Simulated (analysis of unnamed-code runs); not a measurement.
# Configuration-coordinate diagram: V_Cl in AlClO

A Cl vacancy (V_Cl) in AlClO (Pmmn), in a supercell of 96 atoms, PBEsol. The upper curve is the defect before it captures an electron that waits at the conduction-band edge, the lower one after the capture. Points are runs on the straight line between the two relaxed structures, lines harmonic fits.

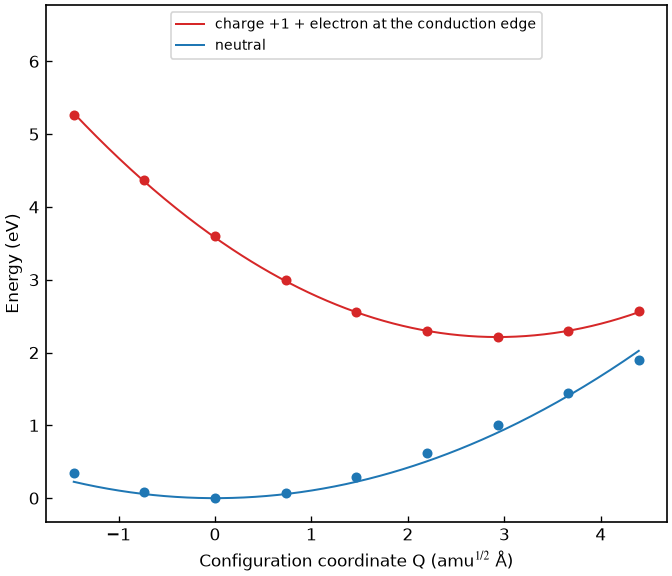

The two minima lie 2.93 amu¹ᐟ² Å apart, and the upper one is 2.21 eV higher. That 2.21 eV is the energy set free when the electron is captured; PBEsol makes gaps too small as a rule, so the true one is probably larger. The fitted curves cross 1.31 eV above the upper minimum, at Q = 5.80, beyond the computed points, so that figure rests on the fits. The curvatures amount to vibrations of 30 meV below and 36 meV above; with the relaxation energies of 1.01 and 1.39 eV this gives Huang–Rhys factors of 34.1 and 38.0. Whether AlClO takes this structure at room conditions isn't tested here. The diagram follows a single effective mode.

Measured cost of this study's runs, whether or not they are used above, all on 4 threads of Arm Neoverse V1, shared host:

| run | level | formula | atoms | charge | k-mesh | cutoff | runs | wall time |
| --- | --- | --- | --- | --- | --- | --- | --- | --- |
| relaxation of atoms | PBEsol | Al32Cl31O32 | 95 | +1 | 1×1×1 | 420 eV | 1 | 2.5 min |
| relaxation of atoms | PBEsol, spin-polarised | Al32Cl31O32 | 95 | 0 | 1×1×1 | 420 eV | 1 | 2.5 min |
| write-host-input (post-processing) | PBEsol | AlClO | 6 | 0 | – | – | 2 | 0.38 to 0.43 s each |
| relaxation of atoms | PBEsol | AlClO | 12 | 0 | 2×2×2 | 420 eV | 1 | 2.5 s |
| SCF, from a saved state | PBEsol | Al32Cl31O32 | 95 | +1 | 1×1×1 | 420 eV | 10 | 9.7 to 31 s each |
| SCF, from a saved state | PBEsol, spin-polarised | Al32Cl31O32 | 95 | 0 | 1×1×1 | 420 eV | 10 | 19 to 61 s each |
| SCF and fields at the nuclei, from a saved state | PBEsol, spin-polarised | Al32Cl31O32 | 95 | 0 | 1×1×1 | 420 eV | 1 | 36 s |
| SCF | PBEsol | AlClO | 12 | 0 | 2×2×2 | 420 eV | 1 | 1.2 s |
| SCF and bands | PBEsol | AlClO | 6 | 0 | 9×8×4 | 420 eV | 1 | 7.9 s |
| place-levels (post-processing) | PBEsol | Al32Cl31O32 | 95 | 0 | – | – | 1 | 0.28 s |

Each time is that of one step. Some steps read the files of earlier runs, which need not all be listed here.
